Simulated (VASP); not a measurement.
# Neighbours in CuTe, shell by shell

CuTe (space group Pmmn, No. 59); a = 3.283 Å, b = 4.006 Å and c = 7.436 Å. This is the relaxed structure, by PBE in VASP.

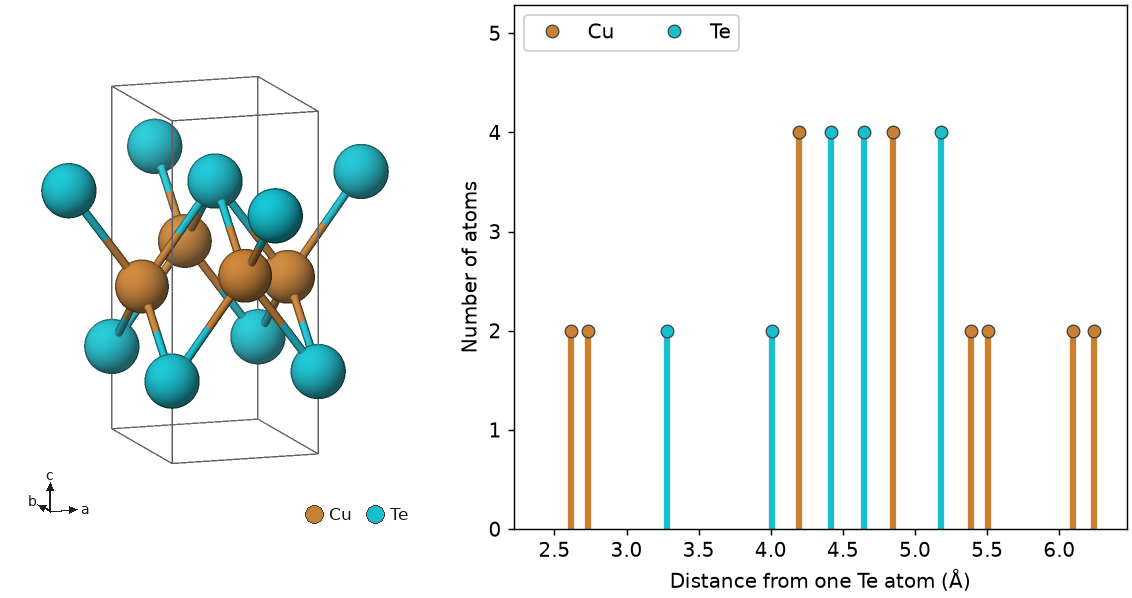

Counting outward from one Te, the atoms come in shells: 2 Cu at 2.61 Å, 2 Cu at 2.73 Å, 2 Te at 3.28 Å and 2 Te at 4.01 Å. A pair distribution function has its peaks at these distances, each broadened by the atoms' motion. The nearest other Te atoms lie 3.28 Å away, 1.26 times as far as the first shell.

```
distance (Å)  element  atoms
       2.613       Cu      2
       2.731       Cu      2
       3.283       Te      2
       4.006       Te      2
       4.196       Cu      4
       4.415       Te      4
       4.649       Te      4
       4.848       Cu      4
       5.179       Te      4
       5.387       Cu      2
       5.505       Cu      2
       6.096       Cu      2
       6.239       Cu      2
```

Cost of the run (VASP, cell relaxation, PBE, spin-polarised, CuTe, 4 atoms, k-mesh 10×8×6, cutoff 450 eV): 13 min of wall time on 8 MPI ranks of Intel Xeon Platinum 8488C (Sapphire Rapids), shared host.
